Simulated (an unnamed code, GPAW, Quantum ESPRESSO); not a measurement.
## The (001) face of ZrSnTe (12-atom slab): surface electronic structure

Aim: the bands that angle-resolved photoemission would see on the (001) face of ZrSnTe (12-atom slab), and the vacuum level.

What experiments report for this system:
- Band energy, binding energy of the turning point of the alpha2 band along Gamma-X, below Fermi level: 80 meV (ARPES; flux-grown single crystal cleaved in situ, Zr and Te terminated (001) surface; surface-derived band, mainly from the top unit cell; compare with a slab calculation, not bulk). “Emergence of topological bands on the surface of ZrSnTe crystal”, 2016, arxiv:1601.07294.

Main program and level: unnamed code, Quantum ESPRESSO 7.5 and GPAW 26.7.0; DFT, LDA, plane-wave PAW, default files, scalar-relativistic, in the first sound run; inputs show where later runs differ.

## 1. The structure

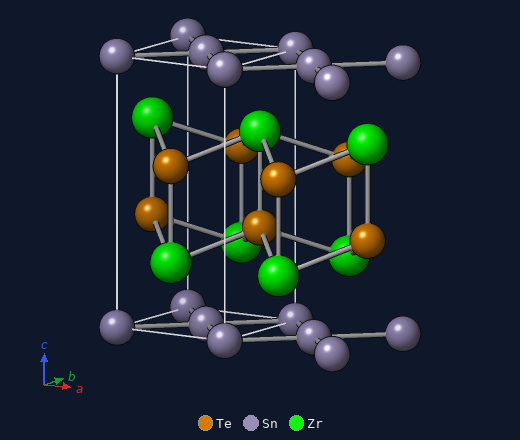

The cell as given, from a free direction (tellurium orange, tin purple, zirconium green). 2×1×1 cells are drawn. Some periodic images of atoms are drawn too.

## 2. The crystal that the slab is cut from

The crystal itself, as given and without relaxation, is the reference for what the surface changes.

input.yaml reads:

```yaml
crystal:
  lattice:
    - [4.09707926, 0.0, 0.0]
    - [0.0, 4.09707926, 0.0]
    - [0.0, 0.0, 8.78583658]
  atoms:
    - { symbol: Te, position: [0.0, 0.5, 0.38058654] }
    - { symbol: Te, position: [0.5, 0.0, 0.61941346] }
    - { symbol: Sn, position: [0.5, 0.5, 0.0] }
    - { symbol: Sn, position: [0.0, 0.0, 0.0] }
    - { symbol: Zr, position: [0.0, 0.5, 0.73643463] }
    - { symbol: Zr, position: [0.5, 0.0, 0.26356537] }
kpoints:
  mp_grid: { grid: [10, 10, 6] }
scf:
  occupations: { method: fermi_dirac, width: 0.05 }
  n_extra_bands: 12
hamiltonian:
  xc: lda
  pseudopotentials: { kind: paw }
output:
  forces: true
  stress: true
  dos:
    projected: true
    de: 0.05
    e_range: [-30, 12]
    nscf_kmesh: { grid: [14, 14, 6] }
```

Command:

```sh
$ dft run input.yaml --threads 4 --pin off --max-ram 14336MiB --backend cpu --events-out ev --progress --plain --runs-dir out
```

Numbers of over 12 decimals in the logs are rounded to 6 here.

What it wrote:

```text
scf.n_extra_bands = 12 over 42 filled bands (N_el = 84.0): the run solves 54 bands
Engine: dft, x86_64-unknown-linux-gnu
Pseudopotentials: kind: paw
Pseudopotential: Te, paw, valence charge 16, recommended cutoff 420 eV (normal), Te.paw
Pseudopotential: Sn, paw, valence charge 14, recommended cutoff 420 eV (normal), Sn.paw
Pseudopotential: Zr, paw, valence charge 12, recommended cutoff 420 eV (normal), Zr.paw
Functional definition: SPW92
  exchange = slater_x
  correlation = pw_c
Crystal: 6 atoms, lattice volume = 147.480 Å³
Basis set: ecut = 420 eV, 2901 PW (Γ)
Bands: 54, of which v1, the nominal top of the filled ones, is band 42 counted from 1 (41 counted from 0)
Symmetry: 16 space group operations
Space group: P4/nmm (ITA 129), of the structure as read, at distance tolerance 5.3e-5 Å
k-points: 84 of 600
Non-local potential: Te, projectors of the file, l = 0: 2, l = 1: 2, l = 2: 2, l = 3: 2
Non-local potential: Sn, projectors of the file, l = 0: 2, l = 1: 2, l = 2: 2, l = 3: 2
Non-local potential: Zr, projectors of the file, l = 0: 3, l = 1: 2, l = 2: 2, l = 3: 2
PAW form: soft (Blöchl's): semilocal exchange-correlation on the pseudo side does not see the compensation charge
PAW frozen core: Te, regenerated for the run's functional, and the local potential with it (the file was generated under x = pbe(κ = 0.804, μ = 0.219515), c = pbe(β = 0.066725))
PAW frozen core: Sn, regenerated for the run's functional, and the local potential with it (the file was generated under x = pbe(κ = 0.804, μ = 0.219515), c = pbe(β = 0.066725))
PAW frozen core: Zr, regenerated for the run's functional, and the local potential with it (the file was generated under x = pbe(κ = 0.804, μ = 0.219515), c = pbe(β = 0.066725))
PAW one-centre angular grid: Te, 590 points (default); XC on 64 Gauss nodes
PAW one-centre angular grid: Sn, 590 points (default); XC on 64 Gauss nodes
PAW one-centre angular grid: Zr, 590 points (default); XC on 64 Gauss nodes
Initial density: superposition of atomic densities (neutral atoms: chi_scale 0, normalization atom), corrected by the library's trained network
Initial wavefunctions: pseudopotential atomic-orbital guess
Functional: x = slater, c = lda
SCF iter   1: F=—  HF=-33572.957441 eV  |F-HF|=—  |Δ(HF+E_count)|=         —  Δρ=6.63e-3  dr2=3.67e-2  ethr=1.77e-3  ⟨swp⟩=6.8  Hψ=19565  notcnv=0  defer=10
preconditioner: auto → Kerker (q_TF=auto, 2.484 Å⁻¹)  [metal: Δε(μ)=0.046 eV  Ē_g=7.312 eV  σ=0.050 eV  W_gap=0.22  n_scr=38 (ndim 8)  ℏωp=16.2 eV  f_vac=0.000  D(μ)=1.86/eV (n_scr^D=4)]
SCF iter   2: F=—  HF=-33572.948982 eV  |F-HF|=—  |Δ(HF+E_count)|=   8.46e-3  Δρ=3.40e-3  dr2=1.26e-2  ethr=4.37e-5  ⟨swp⟩=2.0  Hψ=7258  notcnv=0  defer=94
SCF iter   3: F=—  HF=-33572.946964 eV  |F-HF|=—  |Δ(HF+E_count)|=   2.02e-3  Δρ=7.09e-4  dr2=1.79e-3  ethr=1.50e-5  ⟨swp⟩=2.1  Hψ=6458  notcnv=0  defer=94
SCF iter   4: F=—  HF=-33572.946698 eV  |F-HF|=—  |Δ(HF+E_count)|=   2.67e-4  Δρ=1.67e-4  dr2=1.93e-4  ethr=2.13e-6  ⟨swp⟩=2.0  Hψ=4886  notcnv=0  defer=94
SCF iter   5: F=—  HF=-33572.946669 eV  |F-HF|=—  |Δ(HF+E_count)|=   2.92e-5  Δρ=5.68e-5  dr2=2.99e-5  ethr=2.29e-7  ⟨swp⟩=2.3  Hψ=5466  notcnv=0  defer=94
SCF iter   6: F=—  HF=-33572.946666 eV  |F-HF|=—  |Δ(HF+E_count)|=   3.00e-6  Δρ=2.70e-5  dr2=4.13e-6  ethr=3.56e-8  ⟨swp⟩=2.2  Hψ=5588  notcnv=0  defer=94
SCF iter   7: F=—  HF=-33572.946665 eV  |F-HF|=—  |Δ(HF+E_count)|=   8.68e-7  Δρ=6.69e-6  dr2=2.30e-7  ethr=4.91e-9  ⟨swp⟩=2.0  Hψ=5122  notcnv=0  defer=94
SCF iter   8: F=-33572.946665 eV  HF=-33572.946665 eV  |F-HF|=1.38e-9  |Δ(HF+E_count)|=   3.21e-8  Δρ=1.61e-6  dr2=4.64e-9  ethr=1.19e-10  ⟨swp⟩=10.1  Hψ=18011  notcnv=0
SCF 1 converged in 8 iterations: F = -33572.946665 eV  dr2 = 4.64e-9
  greatest PAW one-centre occupation: 0.999 electrons in one spin orbital (limit 2), on the Te atom at site 1 (counted from 0), in its partial waves of l = 2
NSCF: frozen V_eff on 144 k-points
SCF converged after 8 iterations
Free energy (F): -33572.946665 eV
Harris-Foulkes:  -33572.946665 eV  (|F-HF|=1.38e-9)
Internal energy: -33572.931614 eV  (E = F + TS)
E sigma→0 (E₀):  -33572.939139 eV
Entropy (-TS):   -0.015051 eV (-2.508 meV/atom)
Fermi energy:    13.059389 eV
--- Per-component energies (eV) ---
  E_band       = -743.799738
  E_kinetic    = 1408.944098
  E_local      = -4886.321658  (includes V_loc(G=0)·N_el)
  E_nonlocal   = -495.572077
  E_hartree    = 2835.590128
  E_xc         = -1328.457934
  E_vxc        = -790.929364  (∫ρ·V_xc dr)
  E_paw        = -22713.380730  (= ΣΔE_a)
  E_vpaw       = -1651.099734  (= ΣTr[D̂ρ^β])
  E_aug_tail   = -0.000357  (compensation charges beyond the density's cutoff)
  E_ewald      = -8396.681004
  E_core_change = 2.947921  (= ΣΔE_core)
  E_smearing   = -0.015051  (= −TS)
  E_closure    = -0.000000  (closes the sum)
  Σ components = -33572.946665   (vs F -33572.946665, Δ=0.00e0)
--- Forces (eV/Å), atoms counted from 1 ---
  atom   1  Te    -0.00000000     0.00000000     0.01874097
  atom   2  Te     0.00000000     0.00000000    -0.01874097
  atom   3  Sn    -0.00000000     0.00000000     0.00000000
  atom   4  Sn     0.00000000     0.00000000     0.00000000
  atom   5  Zr     0.00000000     0.00000000    -0.01408258
  atom   6  Zr    -0.00000000     0.00000000     0.01408258
  max |Σ_I F_I| component: 0.00e0 eV/Å
--- Stress (GPa, compression-positive) ---
       -5.340421      -0.000000      -0.000000
       -0.000000      -5.340421      -0.000000
       -0.000000      -0.000000      -5.050264
  P = ⅓ Tr σ = -5.2437 GPa (-52.437 kbar)
--- Band table (eV; the first three rows and the last of 84) ---
  k-point 0: bands = [... 38 lower, 11.2249, 11.9049, 11.9049, 12.6194, 13.0376, 13.1898, 13.6267, 13.7035, ... 8 higher]
  k-point 1: bands = [... 38 lower, 11.1760, 11.9136, 11.9136, 12.2855, 13.1307, 13.2629, 13.6273, 13.7029, ... 8 higher]
  k-point 2: bands = [... 38 lower, 11.0856, 11.5321, 11.9304, 11.9304, 13.3195, 13.4504, 13.6286, 13.7014, ... 8 higher]
  k-point 83: bands = [... 38 lower, 10.1958, 10.1958, 10.9858, 10.9858, 14.2307, 14.2307, 14.7594, 14.7594, ... 8 higher]
```

The job ended after 22 s (4 threads of Intel Xeon Platinum 8375C at 2.90GHz (Ice Lake), shared host; peak memory 0.9 GiB).

The column dr2 measures how far the density is from self-consistency, as an energy; F and HF (Harris–Foulkes) agree once it is small.

Numbers from this step:

```yaml
free_energy: -33572.9467 eV
energy_at_zero_smearing: -33572.9391 eV
smearing_term_ts: 0.01505 eV
fermi_energy: 13.06 eV
symmetry_operations: 16
pressure: -5.244 GPa
zero_of_energy: Fermi level
share_of_occupied_states_in_no_projected_shell: 0.0043 of the occupied states in the window
dos_at_the_fermi_level: 0.409 states/eV/cell
```

Recipe: projected DOS times atomic cross section and asymmetry factor (linear light, 54.7° from the polarisation), occupied states only, Fermi edge at 77 K, a Lorentzian width of 0.1 eV growing by 0.03 eV per eV of binding energy, and a resolution of 0.3 eV. Curves are cut 10 eV under the photon energy, above any shell that the free atom's threshold puts out of reach, or at the lower edge of the window: 11.2 eV at 21.2 eV, 29.3 eV at 100 eV, 29.3 eV at 600 eV, 29.3 eV at 1486.7 eV and 29.3 eV at 9251.7 eV. Matrix elements of the solid and inelastic losses aren't modelled, nor non-dipole terms, which matter above 3 keV.

How the area divides among the shells (%):

```csv
shell,21.2 eV,100 eV,600 eV,1486.7 eV,9251.7 eV
Te 5s,0.0,2.7,1.7,2.6,12.2
Te 5p,23.8,3.2,3.0,4.7,11.8
Sn 5s,0.0,1.6,1.0,1.5,6.8
Sn 5p,6.9,1.2,1.1,1.8,4.1
Sn 4d,0.0,73.5,71.0,63.2,28.0
Zr 4p,0.0,13.9,16.9,22.9,35.5
Zr 4d,69.1,3.5,5.1,3.1,0.8
```

At this lattice the functional leaves a pressure of -5.2 GPa, which narrows the bands against the functional's own equilibrium. At the Fermi level the DOS is 0.41 states/eV a cell, and on the broadened curves Zr 4d holds 70 % of the total there.

## 3. Relaxing the atoms

System of this step: ZrSnTe. The cell holds 12 atoms: 4 Te, 4 Zr and 4 Sn. Cell: a = 4.097 Å, b = 4.097 Å, c = 31.473 Å, α = 90.0°, β = 90.0°, γ = 90.0°. It derives from ZrSnTe. How the cell was made: stoichiometric; both faces alike. Regions: L1, 1 atom (1 Te); L2, 1 atom (1 Zr); L3, 2 atoms (2 Sn); mid, 2 atoms (2 Te); rest, 6 atoms (3 Zr, 2 Sn and 1 Te). Vacuum lies along c.

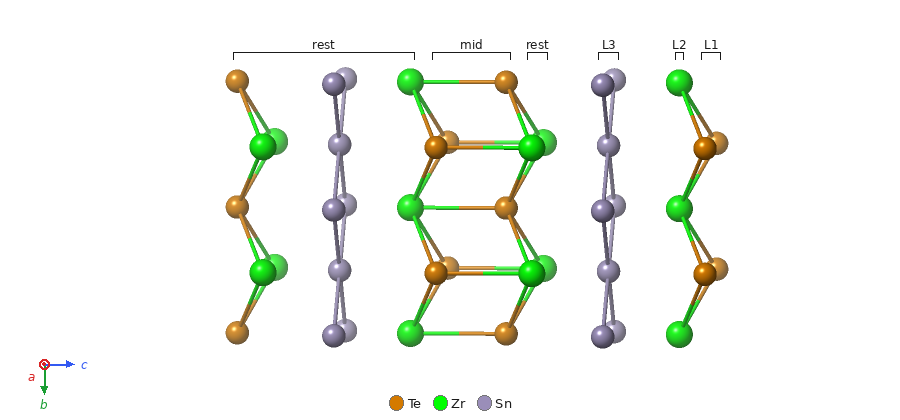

The cell of this step (tellurium orange, zirconium green, tin purple). 1×2×1 cells are drawn. Some periodic images of atoms are drawn too.

Levels and vacuum steps follow bond lengths, so the atoms are relaxed first. 4 atoms are held to stand for the bulk.

input.yaml reads:

```yaml
crystal:
  lattice:
    - [4.09707926, 0.0, 0.0]
    - [0.0, 4.09707926, 0.0]
    - [0.0, 0.0, 31.47337887]
  atoms:
    - { symbol: Te, position: [1.0, 0.5, 0.745816932] }
    - { symbol: Zr, position: [0.5, 1.0, 0.713150313] }
    - { symbol: Sn, position: [0.5, 0.5, 0.639575681] }
    - { symbol: Sn, position: [1.0, 1.0, 0.639575681] }
    - { symbol: Zr, position: [1.0, 0.5, 0.566001049] }
    - { symbol: Te, position: [0.5, 1.0, 0.53333443] }
    - { symbol: Te, position: [1.0, 0.5, 0.46666557] }
    - { symbol: Zr, position: [0.5, 1.0, 0.433998951] }
    - { symbol: Sn, position: [0.5, 0.5, 0.360424319] }
    - { symbol: Sn, position: [1.0, 1.0, 0.360424319] }
    - { symbol: Zr, position: [1.0, 0.5, 0.286849687] }
    - { symbol: Te, position: [0.5, 1.0, 0.254183068] }
kpoints:
  mp_grid: { grid: [8, 8, 1] }
scf:
  occupations: { method: fermi_dirac, width: 0.05 }
  n_extra_bands: 11
hamiltonian:
  xc: lda
  pseudopotentials: { kind: paw }
output:
  forces: true
  write_potential: true
  volumetric_format: []
relax:
  f_tol: 0.03
  max_steps: 45
  constraints: [{ sites: [4, 5, 6, 7] }]
```

What it wrote:

```text
[...]
Crystal: 12 atoms, lattice volume = 528.314 Å³
Basis set: ecut = 420 eV, 10321 PW (Γ)
Bands: 95, of which v1, the nominal top of the filled ones, is band 84 counted from 1 (83 counted from 0)
Symmetry: 16 space group operations
[...]
k-points: 15 of 64
[...]
SCF iter   1: F=—  HF=-67144.600100 eV  |F-HF|=—  |Δ(HF+E_count)|=         —  Δρ=5.37e-3  dr2=1.37e-1  ethr=1.77e-3  ⟨swp⟩=7.8  Hψ=5671  notcnv=0
[...]
SCF iter   6: F=-67144.573207 eV  HF=-67144.573206 eV  |F-HF|=7.18e-7  |Δ(HF+E_count)|=   3.34e-7  Δρ=1.03e-5  dr2=5.85e-7  ethr=6.26e-9  ⟨swp⟩=11.0  Hψ=12932  notcnv=0
SCF 1 converged in 6 iterations: F = -67144.573207 eV  dr2 = 5.85e-7
[...]
relax step   1: F+E_penalty+E_count = -67144.57320707 eV  Δ(F+E_penalty+E_count) = +0.000e0 eV  max|allowed force component| = 7.109e-1 eV/Å  Δτ_max = 0.0000 Å  (6 SCF iters, dr2 threshold 2.25e-5 eV, accepted)
[...]
iter 1 solved again at ethr=6.92e-5 eV; its pass at ethr=3.10e-3 eV (dr2=1.16e-1 eV) is discarded
[...]
SCF iter   6: F=-67144.605612 eV  HF=-67144.605611 eV  |F-HF|=6.95e-7  |Δ(HF+E_count)|=   3.79e-6  Δρ=1.33e-5  dr2=9.22e-7  ethr=1.88e-8  ⟨swp⟩=13.1  Hψ=14157  notcnv=0
SCF 2 converged in 6 iterations: F = -67144.605612 eV  dr2 = 9.22e-7
relax step   2: F+E_penalty+E_count = -67144.60561210 eV  Δ(F+E_penalty+E_count) = -3.241e-2 eV  max|allowed force component| = 8.010e-1 eV/Å  Δτ_max = 0.1946 Å  (6 SCF iters, dr2 threshold 3.16e-5 eV, accepted)
SCF iter   1: F=—  HF=-67144.668778 eV  |F-HF|=—  |Δ(HF+E_count)|=         —  Δρ=1.50e-3  dr2=7.33e-2  ethr=6.35e-5  ⟨swp⟩=4.5  Hψ=3171  notcnv=0  defer=13
[...]
SCF iter   5: F=-67144.664149 eV  HF=-67144.664150 eV  |F-HF|=1.31e-6  |Δ(HF+E_count)|=   3.32e-6  Δρ=1.74e-5  dr2=3.12e-6  ethr=2.39e-8  ⟨swp⟩=13.3  Hψ=14349  notcnv=0
SCF 3 converged in 5 iterations: F = -67144.664149 eV  dr2 = 3.12e-6
relax step   3: F+E_penalty+E_count = -67144.66414898 eV  Δ(F+E_penalty+E_count) = -5.854e-2 eV  max|allowed force component| = 1.364e-2 eV/Å  Δτ_max = 0.0549 Å  (5 SCF iters, dr2 threshold 4.01e-5 eV, accepted)
[...]
SCF iter   3: F=-67144.664151 eV  HF=-67144.664151 eV  |F-HF|=6.45e-8  |Δ(HF+E_count)|=   1.21e-6  Δρ=2.88e-6  dr2=5.83e-8  ethr=5.95e-11  ⟨swp⟩=9.8  Hψ=11614  notcnv=0
SCF 4 converged in 3 iterations: F = -67144.664151 eV  dr2 = 5.83e-8
relax step   4: F+E_penalty+E_count = -67144.66415098 eV  Δ(F+E_penalty+E_count) = -2.001e-6 eV  max|allowed force component| = 1.374e-2 eV/Å  Δτ_max = 0.0000 Å  (3 SCF iters, accepted)
NSCF: frozen V_eff on 15 k-points
the band table was solved once a step of the walk had ended and its energy, with any forces and stress, was formed, with the checks that follow a solve (6244 applications of the Hamiltonian). They found nothing against the state; the energy, forces and stress were not computed again (output.eigenvalues in the input reference)
WARN: The output density's exchange-correlation potential varies sharply where the density is thin. Do not read a vacuum level from v_tot or v_xc, or from such a field of the output density. On a cell that repeats whose density bears no net charge and no dipole along the vacuum's axis use v_es (v_loc + v_h of the components); under efield.dipole_correction with no amplitude use v_es + v_field, which holds any externa [...]
SCF converged after 3 iterations
Free energy (F): -67144.664151 eV
[...]
Internal energy: -67144.635555 eV  (E = F + TS)
E sigma→0 (E₀):  -67144.649853 eV
Entropy (-TS):   -0.028596 eV (-2.383 meV/atom)
Fermi energy:    5.107518 eV
[...]
--- Forces (eV/Å), atoms counted from 1 ---
  atom   1  Te     0.00000000     0.00000000     0.00191889
  atom   2  Zr     0.00000000     0.00000000    -0.00718682
  atom   3  Sn     0.00000000     0.00000000    -0.01373599
  atom   4  Sn     0.00000000     0.00000000    -0.01373599
  atom   5  Zr     0.00000000     0.00000000    -0.42065841
  atom   6  Te     0.00000000     0.00000000    -0.10719802
  atom   7  Te     0.00000000     0.00000000     0.10719802
  atom   8  Zr     0.00000000     0.00000000     0.42065841
  atom   9  Sn     0.00000000     0.00000000     0.01373599
  atom  10  Sn     0.00000000     0.00000000     0.01373599
  atom  11  Zr     0.00000000     0.00000000     0.00718682
  atom  12  Te     0.00000000     0.00000000    -0.00191889
  max |Σ_I F_I| component: 5.20e-18 eV/Å
--- Band table (eV; the first three rows and the last of 15) ---
  k-point 0: bands = [... 80 lower, 3.4524, 4.0347, 4.0347, 4.3374, 5.4270, 5.4976, 5.7033, 5.7414, ... 7 higher]
  k-point 1: bands = [... 80 lower, 3.6807, 3.7980, 4.1097, 4.4557, 5.4917, 5.6053, 5.6172, 5.7948, ... 7 higher]
  k-point 2: bands = [... 80 lower, 4.0227, 4.2312, 4.4416, 4.6205, 5.4486, 5.4957, 5.5639, 5.5643, ... 7 higher]
  k-point 14: bands = [... 80 lower, 3.1599, 3.1599, 3.2129, 3.2129, 6.2658, 6.2658, 6.8256, 6.8256, ... 7 higher]
--- Relaxed structure (4 steps of the walk, 4 accepted, 0 SCFs on fresh bases) ---
  F+E_penalty+E_count = -67144.66415098 eV   max|allowed force component| = 1.374e-2 eV/Å
  atoms:
    - { symbol: Te, position: [1.0, 0.5, 0.742364] }
    - { symbol: Zr, position: [0.5, 1.0, 0.708713] }
    - { symbol: Sn, position: [0.5, 0.5, 0.637697] }
    - { symbol: Sn, position: [1.0, 1.0, 0.637697] }
    - { symbol: Zr, position: [1.0, 0.5, 0.566001049] }
    - { symbol: Te, position: [0.5, 1.0, 0.53333443] }
    - { symbol: Te, position: [1.0, 0.5, 0.46666557] }
    - { symbol: Zr, position: [0.5, 1.0, 0.433998951] }
    - { symbol: Sn, position: [0.5, 0.5, 0.362303] }
    - { symbol: Sn, position: [1.0, 1.0, 0.362303] }
    - { symbol: Zr, position: [1.0, 0.5, 0.291287] }
    - { symbol: Te, position: [0.5, 1.0, 0.257636] }
```

The job ended after 44 s (4 threads; peak memory 1.8 GiB).

Relaxation path:

```csv
step,energy less that of the first step (eV),largest force component (eV/Å)
1,0.0000,0.7109
2,-0.0324,0.8010
3,-0.0909,0.0136
4,-0.0909,0.0137
```

The run keeps the 16 symmetry operations that it works with, so distortions that break them were not tested.

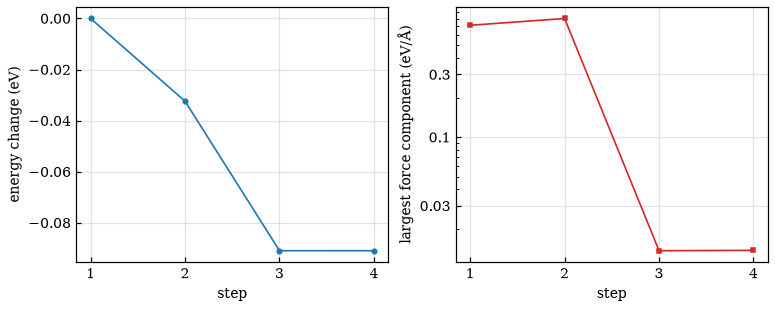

Energy and largest force along the relaxation.

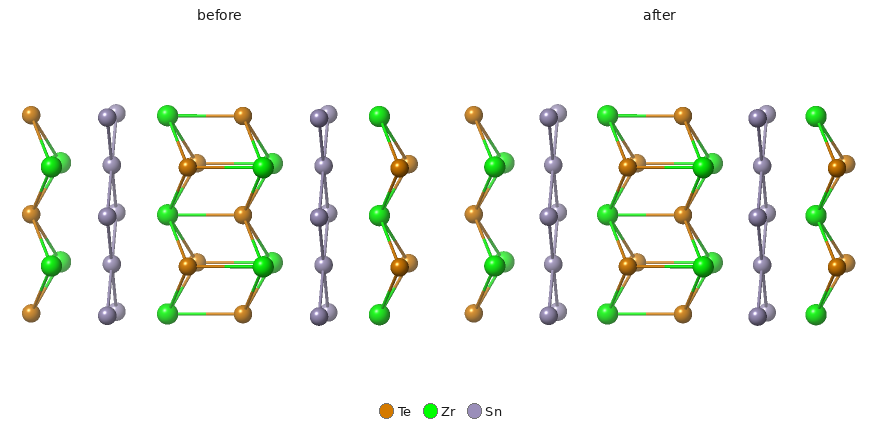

The structure before and after the relaxation, drawn at the same scale.

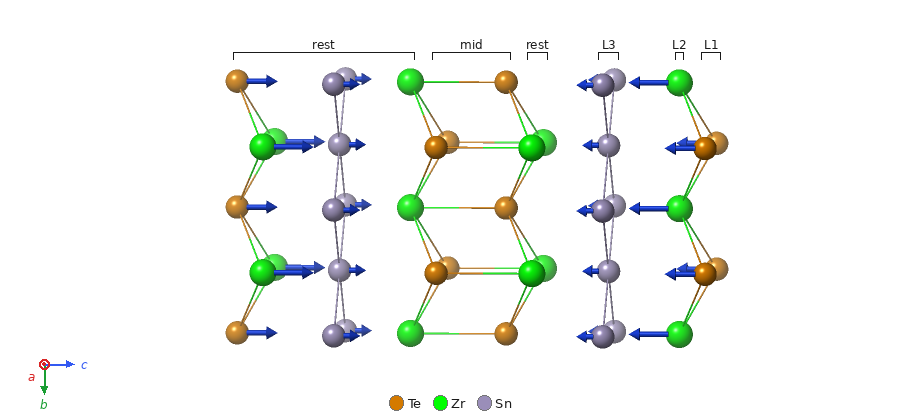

Displacements in the relaxation, exaggerated; the longest in the cell stands for 0.14 Å. 1×2×1 cells are drawn. Some periodic images of atoms are drawn too.

The atoms that moved most (Å):

```csv
atom,dx,dy,dz,length
Zr2,0.000,0.000,-0.140,0.140
Zr11,0.000,0.000,0.140,0.140
Te12,0.000,0.000,0.109,0.109
Te1,0.000,0.000,-0.109,0.109
Sn9,0.000,0.000,0.059,0.059
Sn10,0.000,0.000,0.059,0.059
Sn3,0.000,0.000,-0.059,0.059
Sn4,0.000,0.000,-0.059,0.059
```

This step gave:

| Item | Value |
| --- | --- |
| free energy | -67144.6642 eV |
| energy at zero smearing | -67144.6499 eV |
| smearing term TS | 0.02860 eV |
| Fermi energy | 5.108 eV |
| work function, upper face | 4.79 eV |
| work function, lower face | 4.79 eV |

The relaxation ends 7.6 meV an atom lower, with a largest force component of 0.014 eV/Å on the free atoms.

(Continued in part 2 of 9.)

[Logs are printed without paths, hosts, clocks, repeated set-up lines and the standing remarks that a program may print on its own settings, such as how far it seeks lower states.]

[Hosts, paths, dates, database ids (printed as entryN), source tags and the programs' standing remarks are cut or masked in the printed files.]

[Maps of the electrostatic potential energy from the unnamed code leave out the sawtooth potential of an applied field or a dipole correction, so their vacuum need not be flat; work functions include it.]
